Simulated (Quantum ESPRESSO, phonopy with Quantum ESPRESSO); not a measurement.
# KBr (Pm-3m): two roads to the force constants, part 3 of 4

Wanted: force constants of KBr (Pm-3m) by two methods.

Quantum ESPRESSO 7.5; DFT LDA, scalar-relativistic, plane waves, JTH PAW pseudopotentials.

So far. Step 5 (Phonons on a q mesh): The acoustic modes at Γ come out as far as 1.5 cm⁻¹ from zero, where they should vanish, a small numerical error; the Born charges miss their sum rule by 0.0071 e, which is good. Step 7 (Dispersion): All branches are real along the path. The relaxed cell has a = 3.833 Å (conventional setting).

### Step 8. Sums over the zone

Sums over the zone need many more wavevectors than were solved, so the interpolation is sampled on a dense mesh.

The input, matdyn.in:

```
&input
   asr = 'crystal'
   flfrc = 'x.fc'
   dos = .true.
   fldos = 'x.dos'
   nk1 = 12
   nk2 = 12
   nk3 = 12
   deltaE = 1.0
/
```

Run with:

```console
> matdyn.x -in matdyn.in > matdyn.out
```

Numbers of over 12 decimals in the logs are rounded to 6 here.

The program printed:

```text
[banner, memory and clock lines left out]
Program MATDYN v.7.5

 mass for atomic type   1 not given; uses mass from file x.fc
 mass for atomic type   2 not given; uses mass from file x.fc
 Norm of the difference between old and new effective charges:    4.254e-17

 Norm of the difference between old and new force-constants:   1.29784e-05
```

The job ended after 1.3 s (1 thread of Intel Xeon 6975P-C (Granite Rapids), shared host).

This step gave:

```
share of modes beyond 3i cm⁻¹ on the dense interpolated mesh : 0
zero-point energy per atom                                   : 17.36 meV
heat capacity at 300 K                                       : 24.49 J/(mol atoms K)
vibrational entropy at 300 K                                 : 46.67 J/(mol atoms K)
```

The phonon density of states has structure finer than the step of the table below, so its rows give means over 10 cm⁻¹, whole bins alone (the curve runs from 0 to 163 cm⁻¹). Peaks (cm⁻¹: height): total 54.0: 0.0616, 90.0: 0.167, 95.0: 0.104, 119.0: 0.0757; Br 54.0: 0.0546, 90.0: 0.105, 95.0: 0.0635, 110.0: 0.0260; K 89.0: 0.0640, 108.0: 0.0371, 119.0: 0.0579, 123.0: 0.0506.

Tetrahedra. The phonon density of states by wavenumber; means over each step; values in 1/cm⁻¹/cell:

```
wavenumber (cm⁻¹)    total       Br        K
               10   5.8e-4   3.9e-4   1.9e-4
               20  0.00275  0.00188   8.7e-4
               30  0.00759  0.00532  0.00226
               40   0.0156   0.0114  0.00417
               50   0.0408   0.0343  0.00651
               60   0.0470   0.0411  0.00590
               70   0.0396   0.0337  0.00587
               80   0.0690   0.0390   0.0300
               90    0.118   0.0667   0.0513
              100   0.0535   0.0208   0.0327
              110   0.0512   0.0190   0.0322
              120   0.0573   0.0129   0.0444
              130   0.0463  0.00631   0.0400
              140   0.0234  0.00217   0.0212
              150   0.0191  0.00251   0.0166
```

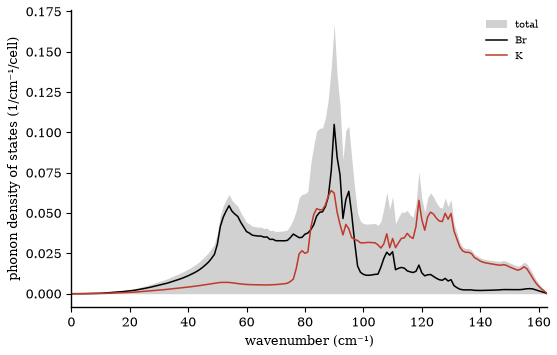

Phonon density of states against wavenumber.

Harmonic thermodynamic functions per atom, summed over the density of states scaled to three modes an atom; melting is ignored. Thermodynamic functions:

```
T (K)  F_vib (meV/atom)  S (J/mol-atom/K)  C_V (J/mol-atom/K)
    0             17.36                 0                   0
   50             15.97             8.336               14.28
  100              8.22             20.97               21.31
  200            -22.54             36.84               23.95
  300            -66.13             46.67               24.49
  400            -118.3             53.75               24.69
  500              -177             59.27               24.78
  600            -240.8             63.79               24.83
  700              -309             67.62               24.86
  800            -380.8             70.94               24.88
  900            -455.9             73.87               24.89
 1000            -533.9              76.5                24.9
```

At 300 K the heat capacity has reached 98 % of the Dulong-Petit value.

### Step 9. Zone-centre analysis

A rigid shift of the crystal must cost nothing, but grids and finite bases break this; the acoustic sum rule is imposed before the matrix is diagonalised again. With Born charges the intensities follow, and the static dielectric tensor.

The input, dynmat.in:

```
&input
   fildyn = 'x.dyn1'
   asr = 'simple'
   fileig = 'dynmat.eig'
   lperm = .true.
/
```

Run with:

```console
> dynmat.x -in dynmat.in > dynmat.out
```

The program printed:

```text
[banner, memory and clock lines left out]
Program DYNMAT v.7.5

     Reading Dynamical Matrix from file x.dyn1
     ...Force constants read
     ...epsilon and Z* read
     A direction for q was not specified:TO-LO splitting will be absent

     Polarizability (A^3 units)
     multiply by 0.582855 for Clausius-Mossotti correction
         9.619478    0.000000    0.000000
         0.000000    9.619478    0.000000
         0.000000    0.000000    9.619478

     IR activities are in (D/A)^2/amu units

# mode   [cm-1]    [THz]      IR
    1     -0.00   -0.0000    0.0000
    2     -0.00   -0.0000    0.0000
    3     -0.00   -0.0000    0.0000
    4    106.26    3.1856    1.2647
    5    106.26    3.1856    1.2647
    6    106.26    3.1856    1.2647

Electronic dielectric permittivity tensor (relative, adimensional)
         3.147081    0.000000    0.000000
         0.000000    3.147081    0.000000
         0.000000    0.000000    3.147081

 ... with zone-center polar mode contributions
         7.390167    0.000000    0.000000
         0.000000    7.390167    0.000000
         0.000000    0.000000    7.390167
```

Elapsed: 0.66 s, on 1 thread.

Numbers from this step:

| Item | Value |
| --- | --- |
| mean static dielectric constant | 7.390 |

Unit eigenvectors of the mass-weighted matrix after the sum rule; no LO-TO term. The modes at Γ (shares of kinetic energy by element, %):

```
mode  frequency (cm⁻¹)  symmetry  K %  Br %
   1               0.0  acoustic   33    67
   2               0.0  acoustic   33    67
   3               0.0  acoustic   33    67
   4             106.3       T1u   67    33
   5             106.3       T1u   67    33
   6             106.3       T1u   67    33
```

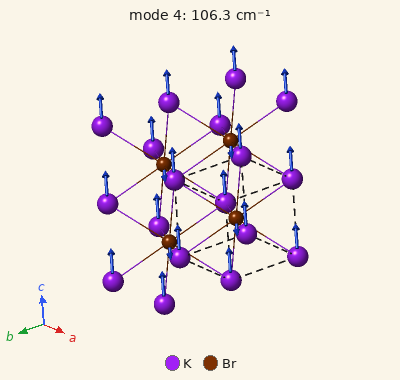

Displacement patterns of mode 4 at Γ; arrows are exaggerated. 1×2×2 cells are drawn. Some periodic images of atoms are drawn too.

Degenerate modes summed, no LO-TO term. Lines of the infrared spectrum (strongest = 100):

```
position (cm⁻¹)  lines merged  label  IR intensity, relative
            106             3    T1u                     100
```

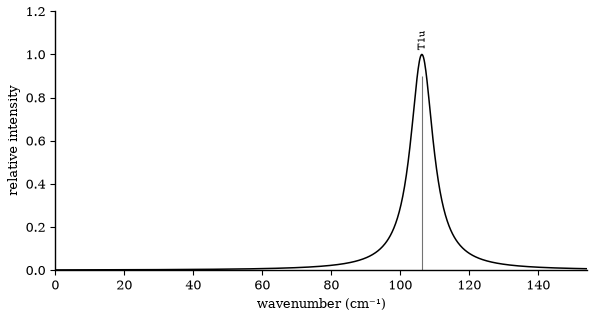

The infrared spectrum, broadened with Lorentzians of width 8 cm⁻¹; bars mark the lines.

Static dielectric tensor (ions relaxed, fixed cell):

```
7.39 0.00 0.00
0.00 7.39 0.00
0.00 0.00 7.39
```

The rule moves no optical mode by more than 0.1 cm⁻¹.

### Step 10. Sum rules set otherwise: a sum rule for molecules or wires on a crystal

This rule also removes rotations, which suits wires and not a crystal; it is tried to see the harm.

The input, dynmat.in:

```
&input
   fildyn = 'x.dyn1'
   asr = 'one-dim'
   fileig = 'dynmat.eig'
   lperm = .true.
/
```

Run with:

```console
> dynmat.x -in dynmat.in > dynmat.out
```

The program printed:

```text
[banner, memory and clock lines left out]
Program DYNMAT v.7.5

     Reading Dynamical Matrix from file x.dyn1
     ...Force constants read
     ...epsilon and Z* read
asr rotation axis in 1D system=    3
     Acoustic Sum Rule: || Z*(ASR) - Z*(orig)|| =    1.696526E+00
     Acoustic Sum Rule: ||dyn(ASR) - dyn(orig)||=    4.488021E-02
     A direction for q was not specified:TO-LO splitting will be absent

     Polarizability (A^3 units)
     multiply by 0.582855 for Clausius-Mossotti correction
         9.619478    0.000000    0.000000
         0.000000    9.619478    0.000000
         0.000000    0.000000    9.619478

     IR activities are in (D/A)^2/amu units

# mode   [cm-1]    [THz]      IR
    1     -0.00   -0.0000    0.0000
    2     -0.00   -0.0000    0.0000
    3      0.00    0.0000    0.0000
    4      0.00    0.0000    0.0000
    5    106.27    3.1859    1.2647
    6    106.27    3.1859    1.2647

Electronic dielectric permittivity tensor (relative, adimensional)
         3.147081    0.000000    0.000000
         0.000000    3.147081    0.000000
         0.000000    0.000000    3.147081

 ... with zone-center polar mode contributions
         5.268151    2.121071   -0.000000
         2.121071    5.268151   -0.000000
        -0.000000   -0.000000    7.389222
```

It took 0.65 s on 1 thread.

The program raised no error, yet the settings are not those of a careful run.

The fault: a sum rule for molecules or wires on a crystal; 1 optical mode is projected out to zero frequency, as if it were a rotation, and the static dielectric tensor is spoilt.

For a crystal the rule has to be 'simple' or 'crystal'.

Zone-centre frequencies as printed; negative means imaginary. Modes:

```
mode  frequency (cm⁻¹)
   1                 0
   2                 0
   3                 0
   4                 0
   5             106.3
   6             106.3
```

### Step 11. The LO-TO splitting (1 0 0)

A longitudinal polar mode sets up a macroscopic field that stiffens it; the term hangs on the direction from which q goes to zero.

The input, dynmat.in:

```
&input
   fildyn = 'x.dyn1'
   asr = 'simple'
   fileig = 'dynmat.eig'
   q(1) = 1.0
   q(2) = 0.0
   q(3) = 0.0
/
```

Run with:

```console
> dynmat.x -in dynmat.in > dynmat.out
```

The program printed:

```text
[banner, memory and clock lines left out]
Program DYNMAT v.7.5

     Reading Dynamical Matrix from file x.dyn1
     ...Force constants read
     ...epsilon and Z* read

     Polarizability (A^3 units)
     multiply by 0.582855 for Clausius-Mossotti correction
         9.619478    0.000000    0.000000
         0.000000    9.619478    0.000000
         0.000000    0.000000    9.619478

     IR activities are in (D/A)^2/amu units

# mode   [cm-1]    [THz]      IR
    1     -0.00   -0.0000    0.0000
    2     -0.00   -0.0000    0.0000
    3     -0.00   -0.0000    0.0000
    4    106.26    3.1856    1.2647
    5    106.26    3.1856    1.2647
    6    162.83    4.8816    1.2647
```

Wall time 0.66 s (1 thread).

This step gave:

* highest mode moved by the LO-TO term: 162.8 cm⁻¹

Zone-centre frequencies as printed; negative means imaginary. Modes:

```
mode  frequency (cm⁻¹)
   1                 0
   2                 0
   3                 0
   4             106.3
   5             106.3
   6             162.8
```

The field moves one mode, from 106 to 163 cm⁻¹; the others stay.

### Step 12. The dispersion under another sum rule (asr all)

The sum rule corrects the force constants themselves, so it can shift branches at any wavevector, low ones most.

The input, matdyn.in:

```
&input
   asr = 'all'
   flfrc = 'x.fc'
   flfrq = 'x.freq'
   flvec = 'x.modes'
   q_in_band_form = .true.
   q_in_cryst_coord = .true.
/
8
  0.0000000   0.0000000   0.0000000   8  ! GAMMA
  0.0000000   0.5000000   0.0000000   8  ! X
  0.5000000   0.5000000   0.0000000   8  ! M
  0.0000000   0.0000000   0.0000000   8  ! GAMMA
  0.5000000   0.5000000   0.5000000   8  ! R
  0.0000000   0.5000000   0.0000000   1  ! X
  0.5000000   0.5000000   0.5000000   8  ! R
  0.5000000   0.5000000   0.0000000   1  ! M
```

Run with:

```console
> matdyn.x -in matdyn.in > matdyn.out
```

The program printed:

```text
[banner, memory and clock lines left out]
Program MATDYN v.7.5

 mass for atomic type   1 not given; uses mass from file x.fc
 mass for atomic type   2 not given; uses mass from file x.fc

     WARNING: To use asr = 'all' for infrared-active solids, i.e., solids with nonzero
     Born effective charge, one must set read_lr = .true. in the matdyn.x input. Also,
     the flfrc file must have been constructed with write_lr = .true. in the q2r.x input.
     If the system is infrared inactive and you have nonzero Born effective charge due to
     numerical noise, you can ignore this warning.

 Norm of the difference between old and new effective charges:    4.254e-17

 Huang before:    1   1   1   2,   residual stress:   0.000000
 Huang before:    1   1   1   3,   residual stress:  -0.000000
 Huang before:    1   1   2   2,   residual stress:  -1e-16
 Huang before:    1   1   2   3,   residual stress:   0.000000
 Huang before:    1   1   3   3,   residual stress:   0.000000
 Huang before:    1   2   1   3,   residual stress:   0.000000
 Huang before:    1   2   2   2,   residual stress:   0.000000
 Huang before:    1   2   2   3,   residual stress:   0.000000
 Huang before:    1   2   3   3,   residual stress:   0.000000
 Huang before:    1   3   2   2,   residual stress:   0.000000
 Huang before:    1   3   2   3,   residual stress:   0.000000
 Huang before:    1   3   3   3,   residual stress:  -0.000000
 Huang before:    2   2   2   3,   residual stress:   0.000000
 Huang before:    2   2   3   3,   residual stress:   0.000000
 Huang before:    2   3   3   3,   residual stress:   0.000000

 Norm of the difference between old and new force-constants:   1.29784e-05

   You are using asr="all", please consider citing C. Lin, S. Ponc\'e and N. Marzari, npj Comput Mater 8, 236 (2022).
```

Wall time 0.69 s (1 thread).

At the labelled points the branches move by no more than 0.1 cm⁻¹. The log warns that this rule wants the long-range part of the force constants stored apart (write_lr, read_lr) in a polar crystal, which was not done.

### Step 13. A changed mass

Force constants don't depend on the masses, so an isotope effect costs no new response.

The input, matdyn.in:

```
&input
   asr = 'crystal'
   flfrc = 'x.fc'
   flfrq = 'x.freq'
   flvec = 'x.modes'
   q_in_band_form = .true.
   q_in_cryst_coord = .true.
   amass(1) = 78.197
   amass(2) = 79.904
/
8
  0.0000000   0.0000000   0.0000000   8  ! GAMMA
  0.0000000   0.5000000   0.0000000   8  ! X
  0.5000000   0.5000000   0.0000000   8  ! M
  0.0000000   0.0000000   0.0000000   8  ! GAMMA
  0.5000000   0.5000000   0.5000000   8  ! R
  0.0000000   0.5000000   0.0000000   1  ! X
  0.5000000   0.5000000   0.5000000   8  ! R
  0.5000000   0.5000000   0.0000000   1  ! M
```

Run with:

```console
> matdyn.x -in matdyn.in > matdyn.out
```

The program printed:

```text
[banner, memory and clock lines left out]
Program MATDYN v.7.5

 Norm of the difference between old and new effective charges:    4.254e-17

 Norm of the difference between old and new force-constants:   1.29784e-05
```

Elapsed: 0.7 s, on 1 thread.

Matdyn.x, sum rule crystal. The phonon branches at the labelled points (cm⁻¹):

```
    point  branch 1  branch 2  branch 3  branch 4  branch 5  branch 6
        Γ         0         0         0        87        87       133
        X        58        58        58        58       111       111
        M        49        54        72        72       109       109
        Γ         0         0         0        87        87       133
        R        83        83        83        96        96        96
        X        58        58        58        58       111       111
jump to R        83        83        83        96        96        96
        M        49        54        72        72       109       109
```

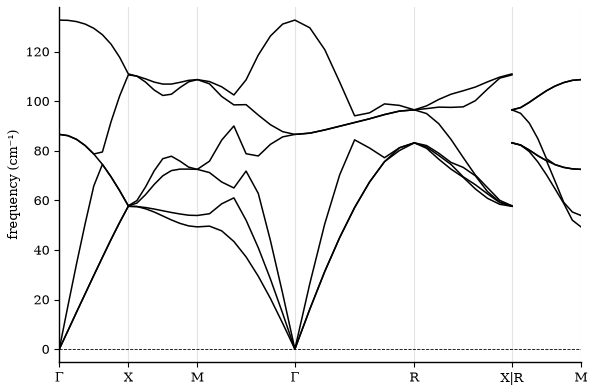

Phonon branches along the path.

The top of the path falls from 163 to 133 cm⁻¹, a ratio of 0.82; a mode of that atom alone would give 0.71.

### Step 14. Displaced cells

Forces on all atoms of a supercell with one atom moved give a row of the force constants; symmetry keeps the number of cells small.

phonopy's generate_displacements, with the cell and distance of the script printed below, gave the displaced supercells; each was written as a pw.x input.

The input, disp-001.in:

```
&control
   calculation = 'scf'
   prefix = 'x'
   outdir = './tmp'
   pseudo_dir = './pseudo'
   tprnfor = .true.
/
&system
   ibrav = 0
   nat = 16
   ntyp = 2
   ecutwfc = 40.0
   ecutrho = 200.0
   occupations = 'fixed'
   nbnd = 66
/
&electrons
   conv_thr = 1.0d-10
   mixing_beta = 0.7
   electron_maxstep = 100
/
ATOMIC_SPECIES
 K      39.0983  K.upf
 Br     79.9040  Br.upf
CELL_PARAMETERS angstrom
     7.665391298    0.000000000    0.000000000
     0.000000000    7.665391298    0.000000000
     0.000000000    0.000000000    7.665391298
ATOMIC_POSITIONS crystal
 K      0.003913695   0.000000000   0.000000000
 K      0.500000000   0.000000000   0.000000000
 K      0.000000000   0.500000000   0.000000000
 K      0.500000000   0.500000000   0.000000000
 K      0.000000000   0.000000000   0.500000000
 K      0.500000000   0.000000000   0.500000000
 K      0.000000000   0.500000000   0.500000000
 K      0.500000000   0.500000000   0.500000000
 Br     0.250000000   0.250000000   0.250000000
 Br     0.750000000   0.250000000   0.250000000
 Br     0.250000000   0.750000000   0.250000000
 Br     0.750000000   0.750000000   0.250000000
 Br     0.250000000   0.250000000   0.750000000
 Br     0.750000000   0.250000000   0.750000000
 Br     0.250000000   0.750000000   0.750000000
 Br     0.750000000   0.750000000   0.750000000
K_POINTS automatic
 3 3 3 0 0 0
```

Run with:

```console
> OMP_NUM_THREADS=1 pw.x -in disp-001.in > disp-001.out
```

The program printed:

```text
[banners, grids, parts of the stress and lines that vanish by symmetry left out]
[banner, memory and clock lines left out]
Program PWSCF v.7.5

[...]
kinetic-energy cutoff     =      40.0000  Ry
     charge density cutoff     =     200.0000  Ry
     scf convergence threshold =      1.0E-10
[...]
Exchange-correlation= SLA PW NOGX NOGC
                           (   1   4   0   0   0   0   0)
[...]
8 Sym. Ops. (no inversion) found
[...]
number of k points=     6
[...]
c_bands:  1 eigenvalues not converged
     c_bands:  1 eigenvalues not converged
[...]
c_bands:  1 eigenvalues not converged
[...]
End of self-consistent calculation
[...]
highest occupied, lowest unoccupied level (ev):     3.4315    7.4414
!    total energy              =   -2462.53688241 Ry
[...]
convergence has been achieved in  14 iterations
[...]
atom    1 type  1   force =    -0.00197298    0.00000000    0.00000000
     atom    2 type  1   force =     0.00085341    0.00000000    0.00000000
     atom    3 type  1   force =    -0.00026360    0.00000000    0.00000000
     atom    4 type  1   force =     0.00018944    0.00000000    0.00000000
     atom    5 type  1   force =    -0.00026360    0.00000000    0.00000000
     atom    6 type  1   force =     0.00018944    0.00000000    0.00000000
     atom    7 type  1   force =    -0.00020390    0.00000000    0.00000000
     atom    8 type  1   force =     0.00019936    0.00000000    0.00000000
     atom    9 type  2   force =     0.00016597    0.00013532    0.00013532
     atom   10 type  2   force =     0.00015214   -0.00011990   -0.00011990
     atom   11 type  2   force =     0.00016597   -0.00013532    0.00013532
     atom   12 type  2   force =     0.00015214    0.00011990   -0.00011990
     atom   13 type  2   force =     0.00016597    0.00013532   -0.00013532
     atom   14 type  2   force =     0.00015214   -0.00011990    0.00011990
     atom   15 type  2   force =     0.00016597   -0.00013532   -0.00013532
     atom   16 type  2   force =     0.00015214    0.00011990    0.00011990
     Total force =     0.002319     Total SCF correction =     0.000001

     XML data file, charge density, pseudopotentials, collected wavefunctions
```

It took 2 min on 1 thread.

### Step 15. Displaced cells

disp-002.in, as its differences from disp-001.in of step 14:

```diff
@@ -29,3 +29,3 @@
 ATOMIC_POSITIONS crystal
- K      0.003913695   0.000000000   0.000000000
+ K      0.000000000   0.000000000   0.000000000
  K      0.500000000   0.000000000   0.000000000
@@ -37,3 +37,3 @@
  K      0.500000000   0.500000000   0.500000000
- Br     0.250000000   0.250000000   0.250000000
+ Br     0.253913695   0.250000000   0.250000000
  Br     0.750000000   0.250000000   0.250000000
```

Run with:

```console
> OMP_NUM_THREADS=1 pw.x -in disp-002.in > disp-002.out
```

The program printed:

```text
[banners, grids, parts of the stress and lines that vanish by symmetry left out]
[banner, memory and clock lines left out]
Program PWSCF v.7.5

[...]
kinetic-energy cutoff     =      40.0000  Ry
     charge density cutoff     =     200.0000  Ry
     scf convergence threshold =      1.0E-10
[...]
Exchange-correlation= SLA PW NOGX NOGC
                           (   1   4   0   0   0   0   0)
[...]
8 Sym. Ops. (no inversion) found ( 6 have fractional translation)
[...]
number of k points=     6
[...]
c_bands:  1 eigenvalues not converged
     c_bands:  1 eigenvalues not converged
[...]
c_bands:  1 eigenvalues not converged
     c_bands:  1 eigenvalues not converged
[...]
End of self-consistent calculation
[...]
highest occupied, lowest unoccupied level (ev):     3.4312    7.4413
[...]
atom    3 type  1   force =     0.00015106   -0.00011909    0.00011909
     atom    4 type  1   force =     0.00016704    0.00013635   -0.00013635
     atom    5 type  1   force =     0.00015106    0.00011909   -0.00011909
     atom    6 type  1   force =     0.00016704   -0.00013635    0.00013635
     atom    7 type  1   force =     0.00015106   -0.00011909   -0.00011909
     atom    8 type  1   force =     0.00016704    0.00013635    0.00013635
     atom    9 type  2   force =    -0.00231232    0.00000000    0.00000000
     atom   10 type  2   force =     0.00121386    0.00000000    0.00000000
     atom   11 type  2   force =    -0.00018109    0.00000000    0.00000000
     atom   12 type  2   force =     0.00007090    0.00000000    0.00000000
     atom   13 type  2   force =    -0.00018109    0.00000000    0.00000000
     atom   14 type  2   force =     0.00007090    0.00000000    0.00000000
     atom   15 type  2   force =    -0.00005483    0.00000000    0.00000000
     atom   16 type  2   force =     0.00010123    0.00000000    0.00000000
     Total force =     0.002716     Total SCF correction =     0.000002

     XML data file, charge density, pseudopotentials, collected wavefunctions


[key lines of the parts left out:]
!    total energy              =   -2462.53687279 Ry
convergence has been achieved in  14 iterations
```

Elapsed: 2 min, on 1 thread.

[end of part 3 of 4]

[Host names and launcher messages were left out of these logs when they were recorded.]

[Logs are printed without paths, hosts, clocks, repeated set-up lines and the standing remarks that a program may print on its own settings, such as how far it seeks lower states.]

[Hosts, paths, dates, database ids (printed as entryN), source tags and the programs' standing remarks are cut or masked in the printed files.]
